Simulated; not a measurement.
# BP (F-43m): Zr_B, q = −1, part 2 of 2

How does the lattice of BP (F-43m) respond to Zr_B at charge −1, and which states lie at the filling edge? The model is a cell of 54 host atoms with 1 B taken out and 1 Zr put in.

Plane-wave PAW DFT, r2SCAN; relaxation and single points of a defect supercell at fixed charge in a uniform background.

So far: Starting point; Relaxing the atoms, r2SCAN.

## Step 2: Relaxing the atoms, r2SCAN (continued)

Level of this step: plane-wave PAW DFT, r2SCAN; relaxation of all atoms of a defect supercell at fixed charge in a uniform background; PAW set soft_1.

Relaxation path:

```
step  energy less that of the first step (eV)  largest force component (eV/Å)
   1                                   0.0000                         10.7743
   2                                  -7.6477                          4.2787
   3                                  -9.8749                          1.2633
   4                                 -10.7491                          0.0897
   5                                 -10.7544                          0.0362
   6                                 -10.7563                          0.0407
   7                                 -10.7674                          0.1039
   8                                 -10.8222                          0.4603
   9                                 -11.0451                          0.6094
  10                                 -11.2132                          0.3064
  11                                 -11.2377                          0.1409
  12                                 -11.2465                          0.1058
  13                                 -11.2483                          0.0285
  14                                 -11.2486                          0.0063
```

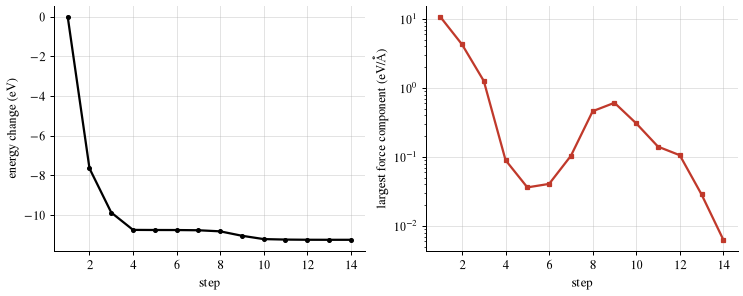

Energy and largest force along the relaxation.

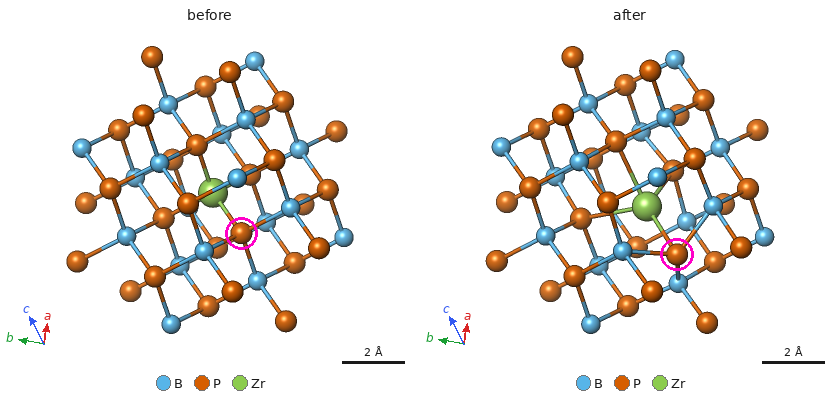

Before and after: the atoms that start within 5 Å of the centre. P22, which moves most, is ringed if it is among them.

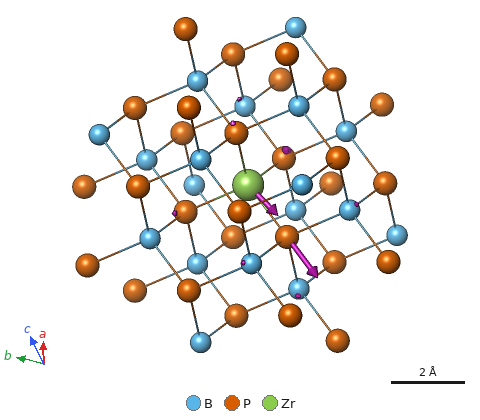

Displacements in the relaxation from the typed sites near the centre, exaggerated, the mean shift taken out; the longest in the cell stands for 1.03 Å.

The atoms that moved most (Å, from the sites as typed, ahead of the random displacement, the mean shift of all atoms taken out):

```csv
atom,dx,dy,dz,length
P22,-0.595,-0.596,-0.597,1.032
Zr47,-0.506,-0.342,-0.335,0.697
P40,-0.056,0.164,0.162,0.237
P28,0.078,-0.040,0.079,0.118
P24,0.075,0.076,-0.039,0.113
B45,-0.031,-0.056,0.062,0.089
B41,-0.030,0.063,-0.055,0.088
B11,0.050,0.048,0.047,0.084
```

The largest force component ends at 0.0063 eV/Å, within the tolerance of 0.02 eV/Å. The energy fell by 11.25 eV, counted from the randomly displaced start.

Neighbours of Zr47 at the end:

```csv
atom,distance (Å)
P22,2.318
P40,2.412
P28,2.457
P24,2.460
B45,2.702
B41,2.707
B29,2.811
B9,3.189
B5,3.196
```

Among the atoms that came to bonding distance: P22–P4 2.45 Å (from 3.21); P22–P20 2.48 Å (from 3.21); P22–P34 2.48 Å (from 3.21).

## Step 3: Single point

This run also reports how far each state near the gap is spread, and the spin density at the nuclei.

Input file qm1_M2.point/input.yaml:

```yaml
crystal:
  checkpoint: "../qm1_M2.relax.run"
  host: checkpoint
total_charge: -1
basis:
  ecutwfc: 500
  xc_grid: 2
hamiltonian:
  xc: r2scan
  pseudopotentials: { kind: paw, paw: { folder: soft_1 } }
kpoints:
  mp_grid: { grid: [2, 2, 2], shift: [0.5, 0.5, 0.5] }
magnetization:
  spin_polarized: true
  initial_magnetization: 2
  spin_locking: { lock_magnetization: hard }
scf:
  occupations: { method: fixed }
  max_iter: 80
output:
  forces: true
  eigenvalues: true
  charged_corrections:
    epsilon: 9.31
    static_epsilon: 9.42
    defect_position: [0.666667, 0.333333, 0.666667]
  eigenstates: { localisation: true }
  populations: true
  efg: {}
checkpoint:
  read: "../qm1_M2.relax.run"
  write: "../qm1_M2.point.run"
  compress: false
  write_wavefunctions: false
  write_every: 100000
```

Launch:

```console
> dft run input.yaml --threads 4 --pin off --max-ram 7536MiB --backend cpu --events-out ev --progress --plain --runs-dir out
```

Numbers of over 12 decimals in the logs are rounded to 6 here.

The log of the run:

```text
[...]
crystal.checkpoint: the structure is that of <dir>, a `relax` run, at its step 14: its result, under r2scan at a charge of -1 e; 54 atoms read, 0 with a starting moment; crystal.structure_sha256 for this input is
Zr: output.efg is read without spin–orbit coupling, which moves field gradients at and beside such atoms by some per cent and up to a factor of two; PAW files take it under magnetization.noncollinear and magnetization.spin_orbit
[...]
Crystal: 54 atoms, lattice volume = 630.129 Å³
Basis set: ecut = 500 eV, 16049 PW (Γ), exchange–correlation on 144×144×144 points (8 copies of the dense FFT grid, shifted against one another)
Bands: 168, of which v1, the nominal top of the filled ones, is band 113 counted from 1 (112 counted from 0)
Symmetry: 1 space group operations
[...]
k-points: 4 of 8 (time reversal used)
[...]
Stability of the state it starts from, as read at its close in the collinear treatment: not read, because the mixer in use, unlike msr1, does not test its closes by its own steps (another_mixer); its run was given moments
Starting moments: Σ|m| = 2 μB on 54 of 54 sites; this step starts from the density that it was given
[...]
SCF iter   1: F=—  HF=-28772.094740 eV  |F-HF|=—  |Δ(HF+E_count)|=         —  Δρ=7.32e-7 (↑7.32e-7 ↓7.29e-7)  dr2=9.59e-9  dr2_τ=4.71e-11  dr2_m=5.22e-12  M=2.000 μB ∫|m|=2.117 μB  β_m=1.20  ethr=1.35e-11  ⟨swp⟩=3.0  Hψ=3183  notcnv=0
[...]
SCF iter   2: F=-28772.094740 eV  HF=-28772.094740 eV  |F-HF|=3.25e-9  |Δ(HF+E_count)|=   2.34e-9  Δρ=5.56e-7 (↑5.56e-7 ↓5.56e-7)  dr2=5.27e-9  dr2_τ=2.68e-11  dr2_m=6.95e-13  M=2.000 μB ∫|m|=2.117 μB  ethr=4.24e-12  ⟨swp⟩=2.0  Hψ=2280  notcnv=0
SCF 1 converged in 2 iterations: F = -28772.094740 eV  dr2 = 5.27e-9
[...]
this state was not tested for a lower state beside it, because the mixer in use, unlike msr1, does not test its closes by its own steps (another_mixer; see scf.mixing.algorithm and scf.lower_state_search)
SCF converged after 2 iterations
Magnetization: 2.0000 μB (114.0000 up, 112.0000 down)
Absolute magnetization: 2.1210 μB (∫|ρ↑−ρ↓|, with the PAW one-centre terms)
[...]
Per-site moments (μB) at R_I (Å): [(0.0012725, 0.809142), (0.00397981, 0.795951), (0.00483794, 0.809421), [... 51 left out ...]
Free energy (F): -28772.094740 eV
[...]
Internal energy: -28772.094740 eV  (E = F + TS)
E sigma→0 (E₀):  -28772.094740 eV
Fermi energy:    11.083622 (↑ 11.243535, ↓ 9.838173) eV
[...]
--- Forces (eV/Å), atoms counted from 1 ---
  atom   1  B     -0.00163603     0.00001438     0.00065848
  atom   2  P     -0.00191623     0.00275760     0.00569708
  [... 6 atoms left out ...]
  atom   9  B      0.00011080     0.00098278    -0.00006689
  [... 12 atoms left out ...]
  atom  22  P      0.00294526    -0.00210558    -0.00267656
  [... 1 atom left out ...]
  atom  24  P      0.00128965    -0.00104322    -0.00040144
  atom  25  B     -0.00220204    -0.00128375     0.00044377
  [... 2 atoms left out ...]
  atom  28  P      0.00091683    -0.00003985    -0.00159142
  [... 6 atoms left out ...]
  atom  35  B     -0.00228070     0.00024941    -0.00141471
  [... 4 atoms left out ...]
  atom  40  P      0.00338114    -0.00210336    -0.00196459
  [... 2 atoms left out ...]
  atom  43  B      0.00035990     0.00068511    -0.00029485
  [... 3 atoms left out ...]
  atom  47  Zr    -0.00145598     0.00620935     0.00472297
  [... 5 atoms left out ...]
  atom  53  B     -0.00001051    -0.00019716     0.00080921
  [... 1 atom left out ...]
  max |Σ_I F_I| component: 5.49e-3 eV/Å
--- PAW observables at the nuclei: V_zz in 10²¹ V/m², potentials from the cell's mean, atoms counted from 1 ---
  [... 16 lines on atoms farther from the defect left out ...]
  atom   9  B  V_zz =    -0.157060   η = 0.7941   by run symmetry: allowed
            electrostatic potential = -326.333195 V   contact ρ = 485.093864 e/Å³   contact ρ_s (e/Å³): all electrons +0.072079, valence +0.069291
  [... 24 lines on atoms farther from the defect left out ...]
  atom  22  P  V_zz =   -12.015771   η = 0.0364   by run symmetry: allowed
[...]
atom  24  P  V_zz =    -7.490392   η = 0.0992   by run symmetry: allowed
[...]
atom  25  B  V_zz =    +0.169598   η = 0.7153   by run symmetry: allowed
[...]
atom  28  P  V_zz =    -7.546746   η = 0.1038   by run symmetry: allowed
[...]
atom  35  B  V_zz =    +0.169306   η = 0.7266   by run symmetry: allowed
[...]
atom  40  P  V_zz =    -8.661192   η = 0.2443   by run symmetry: allowed
[...]
atom  43  B  V_zz =    -0.267826   η = 0.4421   by run symmetry: allowed
[...]
atom  47  Zr V_zz =   -16.192005   η = 0.0430   by run symmetry: allowed
[...]
atom  53  B  V_zz =    -0.272195   η = 0.4416   by run symmetry: allowed
[...]
--- Charged-cell corrections in eV (Makov–Payne, q = -1.000 e, ε = 9.310 of the electrons, 9.420 with the ions) ---
[...]
E_corr1          = +0.260537  (monopole, q²α_M/2εL)
  F Makov-Payne    = n/a  (the rows are of the electrons' constant alone; dft place-levels tells what screens the charge)
[...]
--- Band table (eV; the first three rows and the last of 8) ---
[...]
[... further k-points left out ...]
--- Löwdin populations: 54 sites ---
  site symbol       q [e]    m [muB]
     0      B      3.6470     0.0037
     1      P      4.2812     0.0105
  [... 6 atoms left out ...]
     8      B      3.6576     0.0137
  [... 12 atoms left out ...]
    21      P      4.5561     0.0163
  [... 1 atom left out ...]
    23      P      4.5851    -0.0128
    24      B      3.6582     0.0160
  [... 2 atoms left out ...]
    27      P      4.5847    -0.0130
  [... 6 atoms left out ...]
    34      B      3.6581     0.0158
  [... 4 atoms left out ...]
    39      P      4.5900    -0.0071
  [... 2 atoms left out ...]
    42      B      3.6871     0.0215
  [... 3 atoms left out ...]
    46     Zr     11.5788     1.1595
  [... 5 atoms left out ...]
    52      B      3.6880     0.0221
  [... 1 atom left out ...]
  spilling = 0.009033 (of n_electrons = 226.000000)
```

Wall time 61 s (4 threads of Arm Neoverse V1, shared host); peak memory 3.1 GiB; 3.9 min of CPU time.

From eigenstates.tsv, first k-point; energies on the run's zero. The participation number counts the atoms that a state is spread over, of 54; bands count from 0.

```csv
spin,band,energy (eV),occupation,participation,largest share on,share
down,106,8.393,1.00,46.1,P22,0.04
down,107,8.910,1.00,36.8,P24,0.08
down,108,8.930,1.00,37.9,P40,0.08
down,109,9.400,1.00,16.2,P22,0.20
down,110,9.577,1.00,23.5,Zr47,0.11
down,111,9.673,1.00,21.1,P40,0.14
down,112,10.924,0.00,15.4,Zr47,0.21
down,113,11.226,0.00,20.3,Zr47,0.18
down,114,11.240,0.00,23.4,Zr47,0.16
down,115,11.723,0.00,44.8,P48,0.04
down,116,11.725,0.00,44.6,P36,0.04
up,108,8.872,1.00,36.2,P28,0.08
up,109,9.210,1.00,18.6,P22,0.17
up,110,9.510,1.00,26.0,Zr47,0.11
up,111,9.540,1.00,22.0,Zr47,0.12
up,112,10.367,1.00,11.7,Zr47,0.25
up,113,10.515,1.00,6.2,Zr47,0.39
up,114,11.016,0.00,10.6,Zr47,0.28
up,115,11.607,0.00,47.8,Zr47,0.03
up,116,11.661,0.00,45.0,Zr47,0.06
up,117,11.734,0.00,49.3,P48,0.03
up,118,11.737,0.00,47.4,Zr47,0.04
```

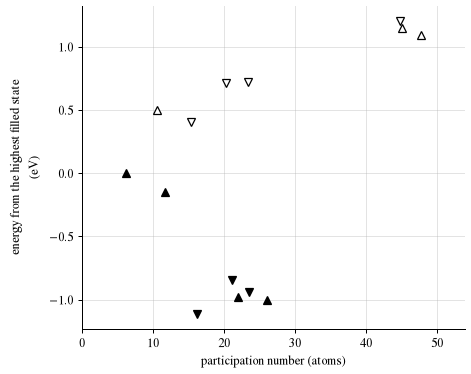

States next to the filling edge at the first k-point: energy against spread. Filled marks are occupied, open marks empty; triangles up and down are the spins.

Under r2SCAN at the first k-point of a 2×2×2 shifted mesh, the highest filled state is spin up, spread over 6 of 54 atoms, and the lowest empty one, 0.41 eV above it, is spin down, spread over 15 of 54 atoms.

Löwdin populations of the atoms near the centre, and their excess over far atoms of the same element, which can also hold differences between inequivalent host sites (the log counts sites from 0):

```
atom  distance from the centre (Å)  electrons  excess
Zr47                          0.70     11.579       -
 P28                          2.07      4.585   0.294
 P24                          2.08      4.585   0.294
 P40                          2.19      4.590   0.299
 P22                          3.00      4.556   0.265
 B53                          3.22      3.688   0.040
 B43                          3.22      3.687   0.039
  B9                          3.22      3.658   0.009
```

The largest moments in the atoms' spheres: Zr47 0.47, B41 0.03, B45 0.03, B29 0.02, P22 0.02, B51 0.02 μB.

Isotropic hyperfine couplings from the contact spin densities (Fermi contact term with core polarisation, no dipolar part), the largest:

| atom | isotope | distance from the centre (Å) | contact spin density (e/Å³) | A (MHz) |
| --- | --- | --- | --- | --- |
| P22 | 31P | 3.00 | 1.55 | 208.2 |
| P26 | 31P | 3.75 | 0.360 | 48.3 |
| P36 | 31P | 3.76 | 0.352 | 47.2 |
| P38 | 31P | 3.73 | 0.217 | 29.1 |
| P52 | 31P | 3.73 | 0.212 | 28.4 |
| P40 | 31P | 2.19 | -0.201 | -26.9 |
| P28 | 31P | 2.07 | -0.186 | -25.0 |
| P24 | 31P | 2.08 | -0.182 | -24.5 |
| B51 | 11B | 3.23 | 0.222 | 23.6 |
| B37 | 11B | 3.24 | 0.220 | 23.4 |

From the caveats of place-levels on the r2SCAN run of this state at a 2×2×2 shifted mesh, each cut to its opening words:

- charge −1 (2 μB): its alignment with the host at atomic sites is doubtful: the mean over the far sites moves by +0.0690 eV from their farther parts to their nearer, more than [...]
- charge −1 (2 μB): its moments are held at its close (magnetization.spin_locking), by a field of 0.085 eV a Bohr magneton, and its energy and levels are of the state that this [...]
- charge −1 (2 μB): filled levels lie above empty ones at the fixed electron count
- charge −1 (2 μB): flagged: stability check not made

## Step 4: Outcome

```json
{"charge": "−1", "total moment": "2.00 μB, locked in the input", "energy over the lowest state of this charge, uncorrected": "0.37 eV", "energy gained in the first finished relaxation of this state as set up": "11.25 eV, from the randomly displaced start", "largest displacement from the ideal sites": "1.03 Å", "neighbours of Zr47": "P 2.32, P 2.41, P 2.46, P 2.46, B 2.70, B 2.71 Å", "move of Zr47 off its site": "0.70 Å", "highest filled state at the first k-point": "spin up, spread over 6 of 54 atoms", "lowest empty state at the first k-point": "0.41 eV above it, spin down, spread over 15 of 54 atoms", "largest contact hyperfine coupling": "208 MHz (31P, P22)"}
```

In words: At charge −1 the cell relaxes by 11.25 eV from its start (a figure that depends in part on that start) in its first finished relaxation; after the last one (r2SCAN) atoms stand up to 1.03 Å from the ideal sites; at the first k-point the highest filled state is spread over 6 of 54 atoms and the lowest empty one lies 0.41 eV above it. place-levels (r2SCAN) holds charge −1 at 0 μB (lowest) and 2 μB (0.39 eV over the lowest), and puts (0/−1) at 1.48 eV above the valence top, with a gap of 1.41 eV. Another run of this charge, with another spin or start, lies 0.37 eV lower under r2SCAN at a 2×2×2 shifted mesh, so this is not the ground state. The energy fell by 11.249 eV from the randomly displaced start; against the sites as typed, P22 ends farthest off, by 1.03 Å, once the mean shift is taken out. Zr47 ends 0.70 Å from where it was put, so the defect's name tells the start alone. Limits: r2SCAN makes the gap too small and tends to spread out bound carriers.

[Logs are printed without paths, hosts, clocks, repeated set-up lines and the standing remarks that a program may print on its own settings, such as how far it seeks lower states.]

[Hosts, paths, dates, database ids (printed as entryN), source tags and the programs' standing remarks are cut or masked in the printed files.]

[A defect's name tells the site on which it was built; relaxed atoms can leave that site.]

[For some hosts the program warned that the k-mesh of the response run may be too coarse for force constants and the static dielectric constant; such warnings are not shown here.]
